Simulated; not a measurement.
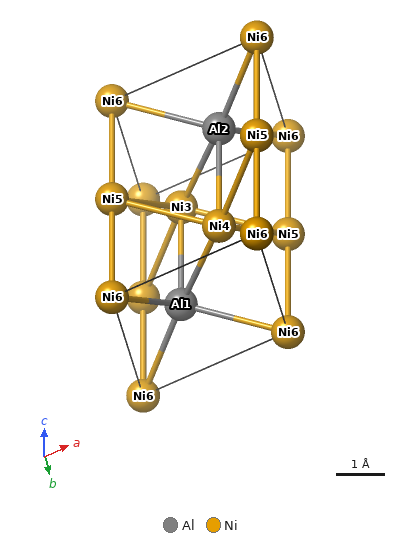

Figure 1. The structure (ball-and-stick view of the cell of the calculation, seen at an oblique angle; atoms are numbered from 1 in the order of the input). Near neighbours in the crystal (not all of them lie inside the picture): Al has 8 Ni at 2.37 to 2.48 Å; Ni has 5 Al at 2.37 to 2.48 Å and 3 Ni at 2.47 Å; Ni has 8 Ni at 2.45 to 2.47 Å; Ni has 6 Al at 2.48 Å and 2 Ni at 2.45 Å.

AlNi$_{2}$: single-point calculation

The run: single-point calculation of AlNi$_{2}$ (P-3m1, 6 atoms in the cell). Method and program: DFT PBEsol, scalar-relativistic, plane waves, PAW, no spin polarisation.

The structure derives from a Materials Project entry. It belongs to a series of runs on one base structure; here: the database's cell and atoms. Figures and captions count atoms from 1; the log counts them from 0 in places.

### Input
```yaml
crystal:
  lattice:
    - [3.9740030242, 0.0, 0.0]
    - [-1.9870015121, 3.4415875737, 0.0]
    - [0.0, 0.0, 4.90425882]
  atoms:
    - { symbol: Al, position: [0.33333333, 0.66666667, 0.18987406] }
    - { symbol: Al, position: [0.66666667, 0.33333333, 0.81012594] }
    - { symbol: Ni, position: [0.33333333, 0.66666667, 0.68511004] }
    - { symbol: Ni, position: [0.66666667, 0.33333333, 0.31488996] }
    - { symbol: Ni, position: [0.0, 0.0, 0.5] }
    - { symbol: Ni, position: [0.0, 0.0, 0.0] }
basis:
  ecutwfc: 420
kpoints:
  mp_grid: { grid: [12, 12, 8] }
hamiltonian:
  xc: pbesol
scf:
  occupations: { method: gaussian, width: 0.1 }
output:
  forces: true
  stress: true
  eigenvalues: true
  populations: true
```

Run on 1 thread of Oxide Virtual Turin-like (Zen 5), 32 GiB of memory available, shared host.

Launch command:
```bash
dft run input.yaml --threads 1 --pin off --max-ram 2560MiB --backend cpu --events-out ev --progress --plain --runs-dir out
```

### Output
```
Engine: dft, x86_64-unknown-linux-gnu
Pseudopotentials: kind: paw
Pseudopotential: Al, paw, valence charge 3, recommended cutoff 420 eV (normal), Al.paw
Pseudopotential: Ni, paw, valence charge 18, recommended cutoff 420 eV (normal), Ni.paw
Functional definition: PBEsol
  exchange = pbesol_x
  correlation = pbesol_c
Crystal: 6 atoms, lattice volume = 67.075 Å³
Basis set: ecut = 420 eV, 1337 PW (Γ), exchange–correlation on 54×54×72 points (8 copies of the dense FFT grid, shifted against one another)
Bands: 47, of which v1, the nominal top of the filled ones, is band 39 counted from 1 (38 counted from 0)
Symmetry: 12 space group operations
Space group: P-3m1 (ITA 164), of the structure as read, at distance tolerance 4.1e-5 Å
k-points: 131 of 1152
Non-local potential: Al, projectors of the file, l = 0: 2, l = 1: 2, l = 2: 1
Non-local potential: Ni, projectors of the file, l = 0: 3, l = 1: 2, l = 2: 3, l = 3: 1
PAW form: soft (Blöchl's): semilocal exchange-correlation on the pseudo side does not see the compensation charge
PAW frozen core: Al, regenerated for the run's functional, and the local potential with it (the file was generated under x = pbe(κ = 0.804, μ = 0.2195149727645171), c = pbe(β = 0.06672455060314922))
PAW frozen core: Ni, regenerated for the run's functional, and the local potential with it (the file was generated under x = pbe(κ = 0.804, μ = 0.2195149727645171), c = pbe(β = 0.06672455060314922))
PAW one-centre angular grid: Al, 110 points (default); XC on 64 Gauss nodes
PAW one-centre angular grid: Ni, 590 points (default); XC on 64 Gauss nodes
Initial density: superposition of atomic densities (neutral atoms: chi_scale 0, normalization atom), corrected by the library's trained network
Initial wavefunctions: pseudopotential atomic-orbital guess
Functional: x = pbesol(κ = 0.804, μ = 0.12345679012345678), c = pbesol(β = 0.046)
SCF iter   1: F=—  HF=-24272.071542 eV  |F-HF|=—  |Δ(HF+E_count)|=         —  Δρ=2.47e-2  dr2=2.57e-1  ethr=1.77e-3  ⟨swp⟩=6.0  Hψ=23253  notcnv=0  defer=45
preconditioner: auto → Kerker (q_TF=auto, 2.798 Å⁻¹)  [metal: Δε(μ)=0.018 eV  Ē_g=6.913 eV  σ=0.100 eV  W_gap=0.10  n_scr=22 (ndim 8)  ℏωp=30.8 eV  f_vac=0.000  D(μ)=2.98/eV (n_scr^D=22)]
SCF iter   2: F=—  HF=-24272.039465 eV  |F-HF|=—  |Δ(HF+E_count)|=   3.21e-2  Δρ=6.43e-3  dr2=2.30e-2  ethr=3.29e-4  ⟨swp⟩=2.6  Hψ=10849  notcnv=0  defer=298
SCF iter   3: F=—  HF=-24272.036977 eV  |F-HF|=—  |Δ(HF+E_count)|=   2.49e-3  Δρ=1.83e-3  dr2=2.47e-3  ethr=2.95e-5  ⟨swp⟩=1.1  Hψ=5872  notcnv=0  defer=298
SCF iter   4: F=—  HF=-24272.036617 eV  |F-HF|=—  |Δ(HF+E_count)|=   3.61e-4  Δρ=3.69e-4  dr2=6.11e-5  ethr=3.17e-6  ⟨swp⟩=2.2  Hψ=8863  notcnv=0  defer=298
SCF iter   5: F=—  HF=-24272.036602 eV  |F-HF|=—  |Δ(HF+E_count)|=   1.52e-5  Δρ=1.39e-4  dr2=7.65e-6  ethr=7.84e-8  ⟨swp⟩=2.1  Hψ=9417  notcnv=0  defer=298
SCF iter   6: F=—  HF=-24272.036600 eV  |F-HF|=—  |Δ(HF+E_count)|=   1.76e-6  Δρ=6.34e-5  dr2=2.91e-6  ethr=9.81e-9  ⟨swp⟩=2.0  Hψ=8817  notcnv=0  defer=298
SCF iter   7: F=—  HF=-24272.036600 eV  |F-HF|=—  |Δ(HF+E_count)|=   1.95e-7  Δρ=1.98e-5  dr2=2.71e-7  ethr=3.73e-9  ⟨swp⟩=1.0  Hψ=5858  notcnv=0  defer=298
SCF iter   8: F=-24272.036600 eV  HF=-24272.036600 eV  |F-HF|=7.47e-9  |Δ(HF+E_count)|=   3.56e-8  Δρ=3.03e-6  dr2=7.24e-9  ethr=1.28e-10  ⟨swp⟩=8.5  Hψ=26250  notcnv=0
SCF 1 converged in 8 iterations: F = -24272.036600 eV  dr2 = 7.24e-9
  greatest PAW one-centre occupation: 1.001 electrons in one spin orbital (limit 2), on the Ni atom at site 3 (counted from 0), in its partial waves of l = 1
SCF converged after 8 iterations
Free energy (F): -24272.036600 eV
Harris-Foulkes:  -24272.036600 eV  (|F-HF|=7.47e-9)
Internal energy: -24272.022593 eV  (E = F + TS)
E sigma→0 (E₀):  -24272.029596 eV
Entropy (-TS):   -0.014007 eV (-2.334 meV/atom)
Fermi energy:    15.628595 eV
--- Per-component energies (eV) ---
  E_band       = -1246.423540
  E_kinetic    = 1193.817864
  E_local      = -16576.542472  (includes V_loc(G=0)·N_el)
  E_nonlocal   = 2573.725547
  E_hartree    = 7091.431937
  E_xc         = -421.759777
  E_vxc        = -502.201182  (∫ρ·V_xc dr)
  E_paw        = -7298.424644  (= ΣΔE_a)
  E_vpaw       = -2118.079620  (= ΣTr[D̂ρ^β])
  E_aug_tail   = 0.002047  (compensation charges beyond the density's cutoff)
  E_ewald      = -10835.100529
  E_core_change = 0.827433  (= ΣΔE_core)
  E_smearing   = -0.014007  (= −TS)
  E_closure    = -0.000000  (closes the sum)
  Σ components = -24272.036600   (vs F -24272.036600, Δ=0.00e0)
--- Forces (eV/Å), atoms counted from 1 ---
  atom   1  Al     0.00000000    -0.00000000     0.05876628
  atom   2  Al    -0.00000000     0.00000000    -0.05876628
  atom   3  Ni     0.00000000     0.00000000     0.01863888
  atom   4  Ni    -0.00000000    -0.00000000    -0.01863888
  atom   5  Ni    -0.00000000    -0.00000000     0.00000000
  atom   6  Ni     0.00000000     0.00000000     0.00000000
  max |Σ_I F_I| component: 1.85e-17 eV/Å
--- Stress (GPa, compression-positive) ---
        0.108314       0.000000      -0.000000
        0.000000       0.108314       0.000000
       -0.000000       0.000000       0.105180
  P = ⅓ Tr σ = 0.1073 GPa (1.073 kbar)
--- Band table (eV; the first three rows and the last of 131) ---
  k-point 0: bands = ["-87.2582", "-87.1791", "-87.1768", "-86.9159", "-47.8304", "-47.8304", "-47.7985", "-47.7753", "-47.7636", "-47.7273", "-47.7273", "-47.7260", "-47.7260", "-47.4661", "-47.4508", "-47.4508", "4.9643", "10.3071", "10.4605", "11.7802", "11.7802", "12.2620", "12.2620", "12.4581", "12.7058", "12.7058", "12.8956", "12.8956", "14.0056", "14.0056", "14.2071", "14.2805", "14.2846", "14.2846", "14.9839", "14.9839", "15.0972", "15.0972", "16.3411", "18.7468", "18.7468", "19.4793", "19.4793", "20.4856", "22.3114", "22.4081", "22.4081"]
  k-point 1: bands = ["-87.2581", "-87.1791", "-87.1768", "-86.9160", "-47.8304", "-47.8304", "-47.7968", "-47.7748", "-47.7638", "-47.7277", "-47.7277", "-47.7257", "-47.7257", "-47.4683", "-47.4508", "-47.4508", "5.0628", "9.4152", "11.1393", "11.7885", "11.7885", "12.2059", "12.2059", "12.5411", "12.7502", "12.7502", "12.9020", "12.9020", "13.9941", "13.9941", "14.1302", "14.3244", "14.3244", "14.4100", "14.9772", "14.9772", "15.0766", "15.0766", "16.5692", "18.8330", "18.8330", "19.5170", "19.5170", "20.4836", "22.0356", "22.1236", "22.1236"]
  k-point 2: bands = ["-87.2581", "-87.1792", "-87.1768", "-86.9160", "-47.8302", "-47.8302", "-47.7930", "-47.7730", "-47.7642", "-47.7283", "-47.7283", "-47.7252", "-47.7252", "-47.4736", "-47.4508", "-47.4508", "5.3536", "8.4041", "11.5931", "11.8054", "11.8054", "12.1135", "12.1135", "12.7698", "12.7796", "12.7796", "12.9485", "12.9485", "13.9962", "13.9962", "14.0743", "14.4034", "14.4034", "14.4325", "14.9599", "14.9599", "15.0221", "15.0221", "17.3690", "19.0743", "19.0743", "19.6265", "19.6265", "20.4851", "21.5529", "21.5529", "21.6925"]
  k-point 130: bands = ["-87.2579", "-87.1777", "-87.1777", "-86.9168", "-47.8321", "-47.8321", "-47.7848", "-47.7720", "-47.7720", "-47.7278", "-47.7278", "-47.7239", "-47.7234", "-47.4762", "-47.4513", "-47.4513", "9.4696", "9.4696", "10.2850", "10.2850", "10.4063", "11.1278", "12.7925", "12.7925", "12.8634", "13.0937", "13.0937", "13.2369", "13.4054", "13.4054", "13.8522", "14.0362", "14.0800", "14.0800", "14.7946", "14.7946", "14.9075", "15.1252", "15.1252", "15.3402", "15.7023", "15.7023", "23.6762", "23.8521", "23.8521", "23.9748", "23.9748"]
--- Löwdin populations: 6 sites ---
  site symbol       q [e]
     0     Al      3.5111
     1     Al      3.5111
     2     Ni     17.5840
     3     Ni     17.5840
     4     Ni     17.5706
     5     Ni     17.5365
  spilling = 0.009008 (of n_electrons = 78.000000)
```

### File populations.tsv
```
# site	symbol	l	j	q
# orbitals = lowdin
# n_electrons = 78.000000
# spilling = 0.009008
0	Al	0_3S	-	1.041836
0	Al	1_3P	-	2.469305
1	Al	0_3S	-	1.041836
1	Al	1_3P	-	2.469305
2	Ni	0_3S	-	1.981764
2	Ni	0_4S	-	0.611106
2	Ni	1_3P	-	5.991591
2	Ni	2_3D	-	8.999537
3	Ni	0_3S	-	1.981764
3	Ni	0_4S	-	0.611106
3	Ni	1_3P	-	5.991591
3	Ni	2_3D	-	8.999537
4	Ni	0_3S	-	1.990856
4	Ni	0_4S	-	0.671741
4	Ni	1_3P	-	5.996538
4	Ni	2_3D	-	8.911430
5	Ni	0_3S	-	1.983438
5	Ni	0_4S	-	0.578551
5	Ni	1_3P	-	5.993089
5	Ni	2_3D	-	8.981463
```

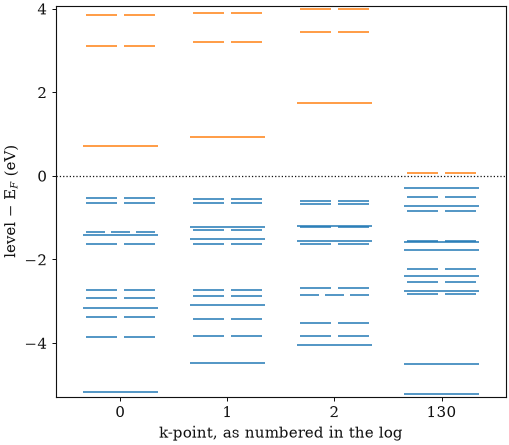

Figure 2. Kohn–Sham levels near the Fermi level (dotted) at the few k-points that the log prints; levels within 0.02 eV of each other stand side by side. The system is metallic on the full mesh.

### Results in brief

| quantity | value |
| --- | --- |
| outcome | converged |
| space group (tolerance 0.01 Å) | P-3m1 (164) |
| electrons treated | 78 |
| free energy | −24272.0366 eV |
| Fermi energy | 15.629 eV |
| gap on the k-point mesh | none (metallic) |
| pressure | 0.11 GPa |
| largest force (length of the vector) | 0.059 eV/Å |
| wall time | 19 s |
| peak memory | 0.58 GiB |

The run has no spin polarisation, so a magnetic state may lie lower.
